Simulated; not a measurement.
# Si4H2O9: geometry relaxation (part 1 of 3)

The run: geometry relaxation of Si4H2O9. Method and program: RKS PBE-D4/def2-SVP.

The geometry: GFN2-xTB start. Figures and captions count atoms from 1; the log counts them from 0 in places.

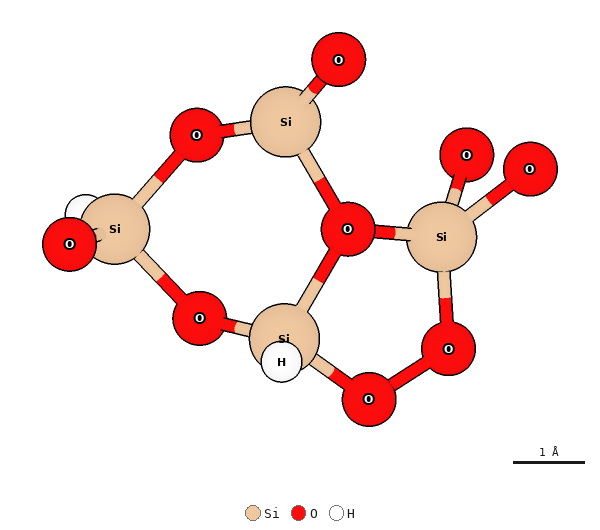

*The structure as given in the input (ball-and-stick view, seen at a tilt).*

## Input file
```yaml
crystal:
  periodic: [false, false, false]
  atoms:
    - {symbol: Si, position_ang: [-1.477760, -0.819470, 0.605450]}
    - {symbol: Si, position_ang: [-0.986170, 2.100340, 1.200550]}
    - {symbol: Si, position_ang: [0.441310, 0.933500, -1.086700]}
    - {symbol: Si, position_ang: [1.208670, -1.669740, -0.424800]}
    - {symbol: O, position_ang: [2.320670, -0.851670, -1.257360]}
    - {symbol: O, position_ang: [1.472000, -2.556710, 0.888300]}
    - {symbol: O, position_ang: [-2.325610, -1.996050, 0.233660]}
    - {symbol: O, position_ang: [0.448670, 1.825060, 0.179970]}
    - {symbol: O, position_ang: [-1.279710, 0.381400, 1.549160]}
    - {symbol: O, position_ang: [-2.115840, 2.669650, 0.374630]}
    - {symbol: O, position_ang: [1.113940, -3.264070, -0.380710]}
    - {symbol: O, position_ang: [1.955310, 0.461270, -1.563140]}
    - {symbol: O, position_ang: [-0.081150, -0.689520, -0.497830]}
    - {symbol: H, position_ang: [-0.279950, 2.412370, 2.418870]}
    - {symbol: H, position_ang: [-0.414370, 1.063630, -2.240040]}
basis:
  gaussian: {orbitals: def2-SVP}
hamiltonian: {xc: pbe, dispersion: d4}
scf: {lower_state_search: "off"}
output: {orbitals: {seedname: orbitals}}
relax: {f_tol: 0.03, max_steps: 70}
```

Run as:
```bash
dft run in.yaml --threads 6 --pin off --events-out ev --progress --plain --max-ram 7833MiB
```

## Log
```
Functional definition: PBE
  name "PBE"
  cite "Perdew, Burke & Ernzerhof, Phys. Rev. Lett. 77, 3865 (1996) doi:10.1103/PhysRevLett.77.3865"
  parent pbe
  parameter kappa = 0.804
  parameter beta = 0.06672455060314922
  exchange = pbe_x(kappa = kappa, mu = beta*pi^2/3)
  correlation = pbe_c(beta = beta)
these checks for a lower state are left out or cut short: stability, starts, cluster_reference, orbital_swaps, neighbouring_geometries, increment
2187 factors; their error is unknown
mean field evaluation 1: about -49876.3207 eV, gradient 1.3e2 eV
mean field evaluation 2: about -49421.1049 eV, gradient 3.4e2 eV
mean field evaluation 4: about -49898.2632 eV, gradient 7.2e1 eV
mean field evaluation 8: about -49909.4504 eV, gradient 5.5e0 eV
mean field evaluation 16: about -49909.3577 eV, gradient 8.5e-2 eV
mean field -49909.35767983 eV, -1834.1350649561 hartree, gradient 3.6e-6 eV, S^2 0.000000; 0 other end points of the search recorded, 0 dependent functions left out
the calculation of the forces begins
reference -49909.35772131 eV, -1834.1350664806 hartree; 65, 65 occupied and 143, 143 virtual orbitals, 2187 factors
relax step   1: F+E_penalty+E_count = -49910.10501923 eV  Δ(F+E_penalty+E_count) = +0.000e0 eV  max|allowed force component| = 3.854e0 eV/Å  Δτ_max = 0.0000 Å  (25 SCF iters, accepted)
these checks for a lower state are left out or cut short: stability, starts, cluster_reference, orbital_swaps, neighbouring_geometries, increment
2187 factors; their error is unknown
mean field evaluation 32: about -49910.0710 eV, gradient 3.5e-4 eV
mean field -49910.07096561 eV, -1834.1612777250 hartree, gradient 1.5e-6 eV, S^2 0.000000; 0 other end points of the search recorded, 0 dependent functions left out
[... from here on the field's lines of each further geometry are left out, up to the last ...]
relax step   2: F+E_penalty+E_count = -49910.80586819 eV  Δ(F+E_penalty+E_count) = -7.008e-1 eV  max|allowed force component| = 2.184e0 eV/Å  Δτ_max = 0.1359 Å  (23 SCF iters, accepted)
relax step   3: F+E_penalty+E_count = -49911.16850775 eV  Δ(F+E_penalty+E_count) = -3.626e-1 eV  max|allowed force component| = 3.084e-1 eV/Å  Δτ_max = 0.1927 Å  (30 SCF iters, accepted)
relax step   4: F+E_penalty+E_count = -49911.27962896 eV  Δ(F+E_penalty+E_count) = -1.111e-1 eV  max|allowed force component| = 2.312e-1 eV/Å  Δτ_max = 0.2000 Å  (30 SCF iters, accepted)
relax step   5: F+E_penalty+E_count = -49911.42031123 eV  Δ(F+E_penalty+E_count) = -1.407e-1 eV  max|allowed force component| = 3.772e-1 eV/Å  Δτ_max = 0.1952 Å  (30 SCF iters, accepted)
relax step   6: F+E_penalty+E_count = -49911.61096157 eV  Δ(F+E_penalty+E_count) = -1.907e-1 eV  max|allowed force component| = 5.389e-1 eV/Å  Δτ_max = 0.1956 Å  (24 SCF iters, accepted)
relax step   7: F+E_penalty+E_count = -49911.86601799 eV  Δ(F+E_penalty+E_count) = -2.551e-1 eV  max|allowed force component| = 7.654e-1 eV/Å  Δτ_max = 0.1923 Å  (23 SCF iters, accepted)
relax step   8: F+E_penalty+E_count = -49912.21379555 eV  Δ(F+E_penalty+E_count) = -3.478e-1 eV  max|allowed force component| = 1.058e0 eV/Å  Δτ_max = 0.1977 Å  (31 SCF iters, accepted)
relax step   9: F+E_penalty+E_count = -49912.71580785 eV  Δ(F+E_penalty+E_count) = -5.020e-1 eV  max|allowed force component| = 1.446e0 eV/Å  Δτ_max = 0.1950 Å  (30 SCF iters, accepted)
relax step  10: F+E_penalty+E_count = -49913.20769280 eV  Δ(F+E_penalty+E_count) = -4.919e-1 eV  max|allowed force component| = 1.374e0 eV/Å  Δτ_max = 0.1948 Å  (30 SCF iters, accepted)
relax step  11: F+E_penalty+E_count = -49913.64412239 eV  Δ(F+E_penalty+E_count) = -4.364e-1 eV  max|allowed force component| = 6.519e-1 eV/Å  Δτ_max = 0.1949 Å  (30 SCF iters, accepted)
relax step  12: F+E_penalty+E_count = -49913.70164500 eV  Δ(F+E_penalty+E_count) = -5.752e-2 eV  max|allowed force component| = 5.246e-1 eV/Å  Δτ_max = 0.1997 Å  (29 SCF iters, accepted)
relax step  13: F+E_penalty+E_count = -49913.74827345 eV  Δ(F+E_penalty+E_count) = -4.663e-2 eV  max|allowed force component| = 2.443e-1 eV/Å  Δτ_max = 0.1139 Å  (22 SCF iters, accepted)
relax step  14: F+E_penalty+E_count = -49913.75769456 eV  Δ(F+E_penalty+E_count) = -9.421e-3 eV  max|allowed force component| = 1.113e-1 eV/Å  Δτ_max = 0.0250 Å  (23 SCF iters, accepted)
relax step  15: F+E_penalty+E_count = -49913.76149340 eV  Δ(F+E_penalty+E_count) = -3.799e-3 eV  max|allowed force component| = 1.997e-1 eV/Å  Δτ_max = 0.1191 Å  (23 SCF iters, accepted)
relax step  16: F+E_penalty+E_count = -49913.76751614 eV  Δ(F+E_penalty+E_count) = -6.023e-3 eV  max|allowed force component| = 1.118e-1 eV/Å  Δτ_max = 0.0207 Å  (24 SCF iters, accepted)
relax step  17: F+E_penalty+E_count = -49913.77091765 eV  Δ(F+E_penalty+E_count) = -3.402e-3 eV  max|allowed force component| = 1.010e-1 eV/Å  Δτ_max = 0.0325 Å  (22 SCF iters, accepted)
relax step  18: F+E_penalty+E_count = -49913.77535253 eV  Δ(F+E_penalty+E_count) = -4.435e-3 eV  max|allowed force component| = 1.568e-1 eV/Å  Δτ_max = 0.1230 Å  (22 SCF iters, accepted)
relax step  19: F+E_penalty+E_count = -49913.76848198 eV  Δ(F+E_penalty+E_count) = +6.871e-3 eV  max|allowed force component| = 5.670e-1 eV/Å  Δτ_max = 0.1404 Å  (23 SCF iters, rejected (line search))
relax step  20: F+E_penalty+E_count = -49913.78546391 eV  Δ(F+E_penalty+E_count) = -1.011e-2 eV  max|allowed force component| = 1.415e-1 eV/Å  Δτ_max = 0.0683 Å  (22 SCF iters, accepted)
relax step  21: F+E_penalty+E_count = -49913.78785890 eV  Δ(F+E_penalty+E_count) = -2.395e-3 eV  max|allowed force component| = 1.079e-1 eV/Å  Δτ_max = 0.0390 Å  (22 SCF iters, accepted)
relax step  22: F+E_penalty+E_count = -49913.78898534 eV  Δ(F+E_penalty+E_count) = -1.126e-3 eV  max|allowed force component| = 1.617e-1 eV/Å  Δτ_max = 0.1379 Å  (22 SCF iters, accepted)
relax step  23: F+E_penalty+E_count = -49913.72963195 eV  Δ(F+E_penalty+E_count) = +5.935e-2 eV  max|allowed force component| = 6.636e-1 eV/Å  Δτ_max = 0.0957 Å  (23 SCF iters, rejected (line search))
the calculation of the forces begins
reference -49913.05604440 eV, -1834.2709773472 hartree; 65, 65 occupied and 143, 143 virtual orbitals, 2187 factors
relax step  24: F+E_penalty+E_count = -49913.79230579 eV  Δ(F+E_penalty+E_count) = -3.320e-3 eV  max|allowed force component| = 5.546e-2 eV/Å  Δτ_max = 0.0161 Å  (23 SCF iters, accepted)
these checks for a lower state are left out or cut short: stability, starts, cluster_reference, orbital_swaps, neighbouring_geometries, increment
2187 factors; their error is unknown
mean field -49913.05680983 eV, -1834.2710054763 hartree, gradient 1.8e-6 eV, S^2 0.000000; 0 other end points of the search recorded, 0 dependent functions left out
the calculation of the forces begins
reference -49913.05685003 eV, -1834.2710069535 hartree; 65, 65 occupied and 143, 143 virtual orbitals, 2187 factors
relax step  25: F+E_penalty+E_count = -49913.79247973 eV  Δ(F+E_penalty+E_count) = -1.739e-4 eV  max|allowed force component| = 1.710e-2 eV/Å  Δτ_max = 0.0145 Å  (23 SCF iters, accepted)
```

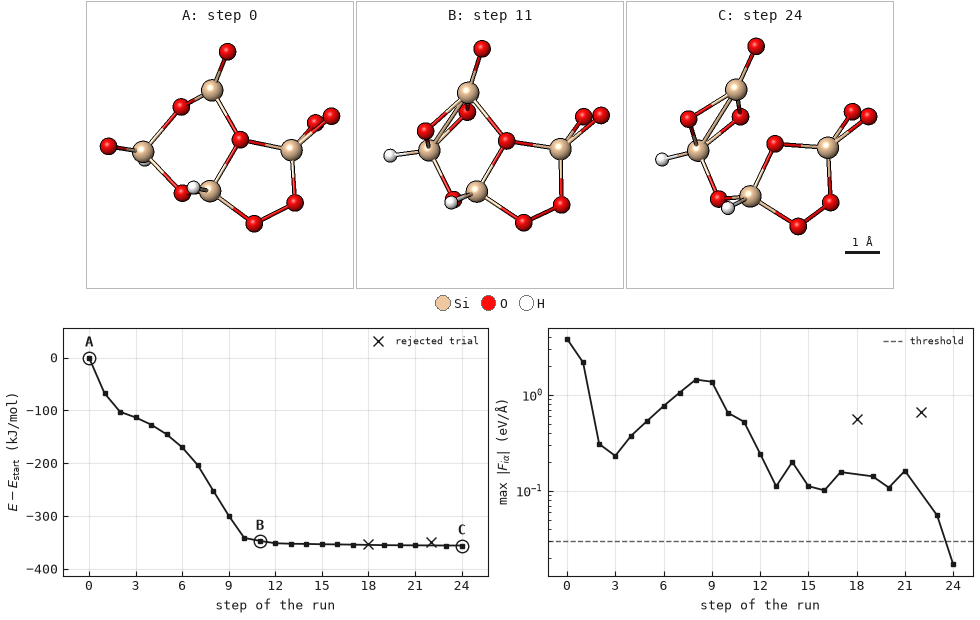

*Frames of the relaxation (ball-and-stick view, seen at a tilt) above the curves, on which the letters mark them (the first geometry is step 0 here and step 1 in the log).*

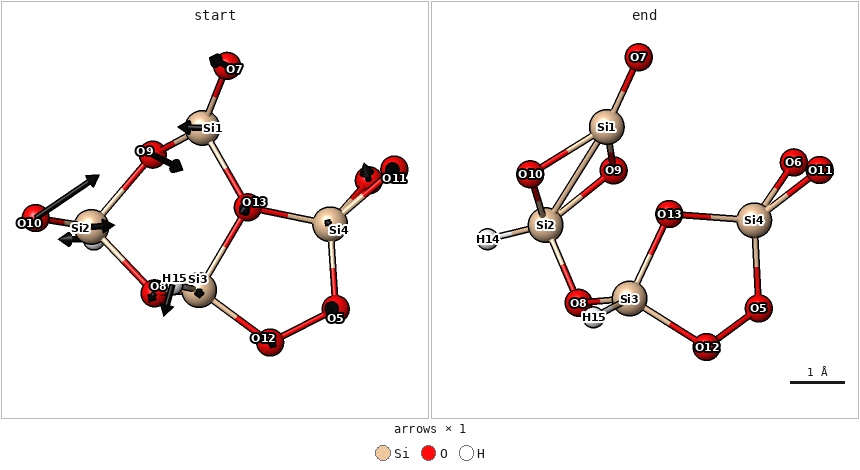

*Before (left) and after (right) the relaxation, at one scale (ball-and-stick view, seen at a tilt). The black arrows give the displacements, at true length.*

The largest move after the best rigid fit is that of O10, 1.48 Å. Largest moves by element: O 1.48 Å, H 0.79 Å, Si 0.51 Å. Among the contacts that change: Si1–O10 3.554 → 1.719 Å, Si1–Si2 3.020 → 2.413 Å, Si1–O13 1.785 → 2.197 Å, Si2–O10 1.511 → 1.709 Å. New bonds form: Si1–O10 (3.55 → 1.72 Å). Among the angles that change: Si1–O9–Si2 130.9° → 89.6°, O9–Si2–H14 97.1° → 119.1°, O9–Si2–O10 110.4° → 90.5°. After 24 geometry steps the energy has fallen by 355.8 kJ/mol. The largest force component goes from 3.9 to 0.017 eV/Å. The line search rejected the trial steps at points 18, 22 (counted from 0) and went back. (Atoms are counted from 1 in the order of the input.)

```
Total energy: -49913.79251993 eV, -1834.2980423237 hartree
Atom 0 at    -1.725456    -0.435321     0.800804 Å, force    -0.002753    -0.017102    -0.000033 eV/Å
Atom 1 at    -0.716827     1.709427     1.254610 Å, force    -0.004962     0.007787    -0.003517 eV/Å
Atom 2 at     0.526961     1.022999    -1.229624 Å, force     0.009348    -0.004089    -0.001980 eV/Å
Atom 3 at     1.072607    -1.627511    -0.449525 Å, force    -0.010433    -0.004330     0.002108 eV/Å
Atom 4 at     2.433402    -0.664571    -0.729609 Å, force    -0.001296     0.009635    -0.004129 eV/Å
Atom 5 at     1.087936    -2.729406     0.776795 Å, force     0.002232     0.004805    -0.002211 eV/Å
Atom 6 at    -2.495099    -1.759432     0.703312 Å, force     0.004404     0.014284    -0.001656 eV/Å
Atom 7 at     0.490193     2.007167     0.104564 Å, force     0.003506    -0.006898    -0.007776 eV/Å
Atom 8 at    -0.527253     0.149623     1.898611 Å, force     0.013769    -0.001156     0.011815 eV/Å
Atom 9 at    -2.064050     1.186915     0.342822 Å, force    -0.015224     0.004547    -0.008480 eV/Å
Atom 10 at     0.922670    -3.238140    -0.794387 Å, force    -0.000798     0.004706    -0.003198 eV/Å
Atom 11 at     2.066923     0.428537    -1.660841 Å, force    -0.006070    -0.003644     0.009695 eV/Å
Atom 12 at    -0.164170    -0.509579    -0.742449 Å, force     0.005804     0.001731     0.000578 eV/Å
Atom 13 at    -0.836371     2.858680     2.176119 Å, force     0.001752    -0.006840    -0.001278 eV/Å
Atom 14 at    -0.071456     1.600603    -2.451191 Å, force     0.000722    -0.003436     0.010061 eV/Å
Dipole moment:     0.340557     1.201743    -0.330910 e Å
Checks for a lower state left out: stability, starts, cluster_reference, orbital_swaps, neighbouring_geometries, increment
```

## Trajectory as extended XYZ (Å, eV, eV/Å), 25 frames, from step=1 to step=25
```
15
Properties=species:S:1:pos:R:3:forces:R:3 step=1 energy=-49910.10502
Si   -1.4778   -0.8195    0.6055   -0.3137  -0.3431  -0.1795
Si   -0.9862    2.1003    1.2006    1.5599  -0.8005   0.6115
Si    0.4413    0.9335   -1.0867   -0.7183   0.1373  -1.3855
Si    1.2087   -1.6697   -0.4248    0.9949  -0.5642  -0.4074
O     2.3207   -0.8517   -1.2574    1.5779  -0.6672  -0.4939
O     1.4720   -2.5567    0.8883    0.7354   0.5233   3.8542
O    -2.3256   -1.9961    0.2337   -1.2719  -1.8199  -0.4321
O     0.4487    1.8251    0.1800    0.2334   1.2519   1.5941
O    -1.2797    0.3814    1.5492    0.2677   1.1726   1.5207
O    -2.1158    2.6696    0.3746   -1.9498   1.0410  -1.2422
O     1.1139   -3.2641   -0.3807   -0.7567  -3.1037  -2.4087
O     1.9553    0.4613   -1.5631    0.9716   1.1734  -0.9972
O    -0.0811   -0.6895   -0.4978   -1.0460   1.0066  -0.3356
H    -0.2799    2.4124    2.4189    0.1740   0.5844   0.8916
H    -0.4144    1.0636   -2.2400   -0.4585   0.4082  -0.5900
15
Properties=species:S:1:pos:R:3:forces:R:3 step=2 energy=-49910.80587
Si   -1.4869   -0.8348    0.6274   -0.3334  -0.3026  -0.0649
Si   -0.9951    2.1230    1.2056    0.9243  -0.4128   0.3352
Si    0.4508    0.9548   -1.1034   -0.5634   0.0363  -0.7810
Si    1.2240   -1.7209   -0.4417    0.5652  -0.4442  -0.1807
O     2.3536   -0.8804   -1.2688    0.8559  -0.1824  -0.3017
O     1.4654   -2.6143    0.8972    0.3371   0.3591   2.1841
O    -2.3270   -2.0542    0.2971   -0.5336  -0.8100  -0.1473
O     0.4565    1.8484    0.1899    0.1005   0.6814   0.9759
O    -1.2713    0.3899    1.5745    0.1906   0.5956   0.8458
O    -2.1485    2.6648    0.3526   -0.9526   0.4796  -0.6022
O     1.1113   -3.3366   -0.4288   -0.4250  -1.6856  -1.4501
O     1.9806    0.4590   -1.5857    0.5997   0.4920  -0.6183
O    -0.0738   -0.6951   -0.5020   -0.5991   0.7413  -0.2770
H    -0.3400    2.5232    2.4697   -0.0801   0.2625   0.1785
H    -0.3995    1.1732   -2.2837   -0.0862   0.1899  -0.0963
15
Properties=species:S:1:pos:R:3:forces:R:3 step=3 energy=-49911.16851
Si   -1.4882   -0.8558    0.6801   -0.1722  -0.1501   0.0214
Si   -1.0056    2.1352    1.1924    0.1253  -0.0527  -0.0423
Si    0.4776    0.9915   -1.1047   -0.2501  -0.0828  -0.0535
Si    1.2291   -1.7793   -0.4772    0.1745  -0.2768   0.0474
O     2.3985   -0.9042   -1.2775    0.0218  -0.0070   0.0594
O     1.4097   -2.6859    0.8970   -0.0355   0.2001   0.2466
O    -2.3032   -2.1338    0.4237    0.1080   0.1446   0.0123
O     0.4872    1.8717    0.2316    0.0557   0.1194   0.2698
O    -1.2384    0.3956    1.6274    0.0666   0.0523   0.2281
O    -2.1805    2.6066    0.2806    0.0487  -0.0806  -0.0065
O     1.0836   -3.4208   -0.5295   -0.0556  -0.0783  -0.3084
O     2.0196    0.4579   -1.6238   -0.0026   0.0228  -0.1981
O    -0.0735   -0.6819   -0.5152   -0.0678   0.2308  -0.1449
H    -0.4517    2.6798    2.4809   -0.1551  -0.0496  -0.2479
H    -0.3639    1.3234   -2.2858    0.1383   0.0078   0.1166
15
Properties=species:S:1:pos:R:3:forces:R:3 step=4 energy=-49911.27963
Si   -1.4591   -0.8538    0.7403   -0.0780   0.1648  -0.0936
Si   -1.0050    2.1041    1.1683    0.1869  -0.2312  -0.1036
Si    0.4919    1.0053   -1.0793   -0.2086   0.0634  -0.0528
Si    1.2095   -1.7838   -0.5040    0.0049   0.1434  -0.0111
O     2.4069   -0.8948   -1.2516   -0.0086   0.0028   0.1221
O     1.3231   -2.6917    0.8754   -0.0392   0.0171   0.0153
O    -2.2746   -2.1313    0.4930    0.0735   0.0676   0.0104
O     0.5313    1.8468    0.2897    0.0659   0.1357   0.1892
O    -1.1733    0.3849    1.7042    0.0691  -0.0338   0.2069
O    -2.1734    2.4339    0.1799    0.1391  -0.1641  -0.0371
O     1.0436   -3.4188   -0.5942   -0.0209  -0.0353  -0.0425
O     2.0096    0.4475   -1.6660   -0.1668  -0.0496  -0.1052
O    -0.0853   -0.6549   -0.5290    0.0170  -0.0411  -0.0334
H    -0.5292    2.7708    2.4204   -0.1484  -0.0136  -0.1224
H    -0.3161    1.4359   -2.2472    0.1141  -0.0260   0.0578
15
Properties=species:S:1:pos:R:3:forces:R:3 step=5 energy=-49911.42031
Si   -1.4535   -0.8318    0.7651   -0.0149   0.3309  -0.2192
Si   -0.9765    2.0560    1.1548    0.0689  -0.3238  -0.0855
Si    0.4901    1.0223   -1.0648   -0.1632   0.1006  -0.1405
Si    1.1916   -1.7719   -0.5106   -0.1063   0.3127  -0.0052
O     2.4077   -0.8726   -1.2138    0.0184   0.0966   0.1087
O     1.2558   -2.6781    0.8735   -0.0163  -0.0633  -0.1317
O    -2.2665   -2.1089    0.5190   -0.0144   0.0098   0.0067
O     0.5850    1.8338    0.3293    0.0283   0.1255   0.1596
O    -1.1014    0.3607    1.7734    0.1039   0.0765   0.1948
O    -2.1326    2.2603    0.1005    0.3772  -0.3562   0.0576
O     1.0188   -3.4038   -0.6207   -0.0254  -0.0148   0.1046
O     1.9720    0.4325   -1.7223   -0.2269  -0.1128   0.0023
O    -0.1006   -0.6293   -0.5432    0.0074  -0.1614   0.0736
H    -0.6006    2.8200    2.3855   -0.1332  -0.0244  -0.1591
H    -0.2892    1.5106   -2.2256    0.0964   0.0043   0.0333
15
Properties=species:S:1:pos:R:3:forces:R:3 step=6 energy=-49911.61096
Si   -1.4608   -0.7992    0.7760   -0.0623   0.4167  -0.3804
Si   -0.9441    2.0036    1.1511    0.1859  -0.4128   0.0903
Si    0.4822    1.0399   -1.0568   -0.2051   0.0958  -0.1990
Si    1.1741   -1.7540   -0.5097   -0.1653   0.3001   0.0270
O     2.4033   -0.8456   -1.1768    0.0439   0.1248   0.0878
O     1.2118   -2.6701    0.8691    0.0170  -0.0759  -0.1638
O    -2.2729   -2.0774    0.5302   -0.0515   0.0530   0.0336
O     0.6289    1.8290    0.3541    0.0022   0.1426   0.1649
O    -1.0331    0.3359    1.8298    0.1381   0.2040   0.2502
O    -2.0757    2.0828    0.0413    0.3853  -0.5389   0.0112
O     0.9979   -3.3856   -0.6346   -0.0382   0.0130   0.1301
O     1.9318    0.4195   -1.7592   -0.2091  -0.0921   0.0490
O    -0.1166   -0.6076   -0.5474    0.0054  -0.1836   0.0973
H    -0.6587    2.8585    2.3491   -0.1418  -0.0675  -0.2186
H    -0.2680    1.5703   -2.2161    0.0957   0.0207   0.0204
15
Properties=species:S:1:pos:R:3:forces:R:3 step=7 energy=-49911.86602
Si   -1.4776   -0.7549    0.7780   -0.1630   0.5635  -0.5585
Si   -0.9113    1.9527    1.1547    0.4082  -0.5000   0.3159
Si    0.4714    1.0558   -1.0532   -0.2752   0.0296  -0.2115
Si    1.1586   -1.7358   -0.5053   -0.2063   0.2469   0.0648
O     2.3966   -0.8202   -1.1467    0.0511   0.1258   0.0732
O     1.1869   -2.6658    0.8642    0.0470  -0.0631  -0.1433
O    -2.2897   -2.0341    0.5323   -0.0828   0.0992   0.0758
O     0.6624    1.8310    0.3678   -0.0325   0.1944   0.1720
O    -0.9708    0.3154    1.8760    0.1688   0.2780   0.3327
O    -2.0150    1.9043    0.0032    0.3059  -0.7654  -0.0962
O     0.9800   -3.3678   -0.6421   -0.0462   0.0274   0.0988
O     1.8975    0.4114   -1.7801   -0.1568  -0.0498   0.0532
O    -0.1311   -0.5894   -0.5460    0.0492  -0.1564   0.0683
H    -0.7076    2.8827    2.3125   -0.1592  -0.0719  -0.2470
H    -0.2502    1.6145   -2.2152    0.0919   0.0418   0.0019
```

The PBE-D4/def2-SVP relaxation behind this (15 atoms in its input) needed 2.8 min (wall time) on 6 threads of Intel Xeon at 2.5 GHz. The host was shared, so the time is rough. The program was a development build.
